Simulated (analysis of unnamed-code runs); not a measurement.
# A hopping polaron: hole on O in NaGdO₂

In NaGdO₂ (I4₁/amd) one electron was removed, and the hole traps itself on an O atom with the lattice distorted round it. The picture follows the energy (PBEsol+U, 64 atoms) while all atoms move in a straight line from the structure with the hole on one atom to that with it on another, 3.3 Å away, keeping the lowest state found at each point.

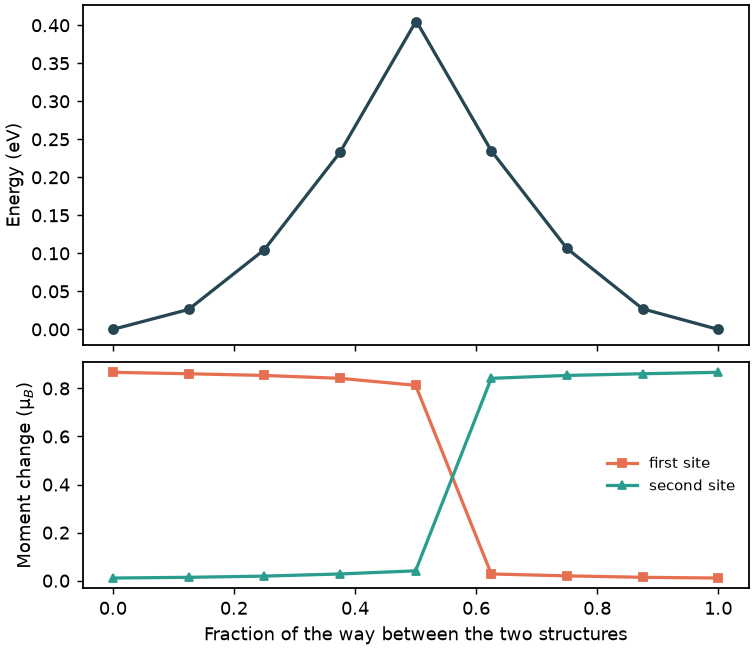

The energy rises to about 0.41 eV, where the state with the hole on the first atom crosses that with it on the second, 0.50 of the way along, and both ends are alike. At the start the hole sits on the first O atom, whose moment differs from that in the host by 0.87 μB; at the end it sits on the second. The straight line between the structures isn't the lowest path, and only a few of its points were run, so this is a rough figure for the barrier. Both the trapping and the barrier depend on the U that was chosen. Whether NaGdO₂ takes this structure at room conditions isn't tested here.

Unless a measurement is named, the values are calculated.

Wall times in the study that this comes from, which may hold more runs than are used here (PBEsol+U, spin-polarised, NaGdO2, 64 atoms, k-mesh 1×1×1, cutoff 420 eV), all on 8 threads of Arm Neoverse V2, shared host:

| run | charge | runs | wall time |
| --- | --- | --- | --- |
| relaxation of atoms | 0 | 1 | 43 s |
| relaxation of atoms | +1 | 2 | 1.9 min each |
| SCF, from a saved state | +1 | 10 | 30 to 97 s each |
| SCF | +1 | 1 | 53 s |

Each time is that of one step. Some steps read the files of earlier runs, which need not all be listed here.
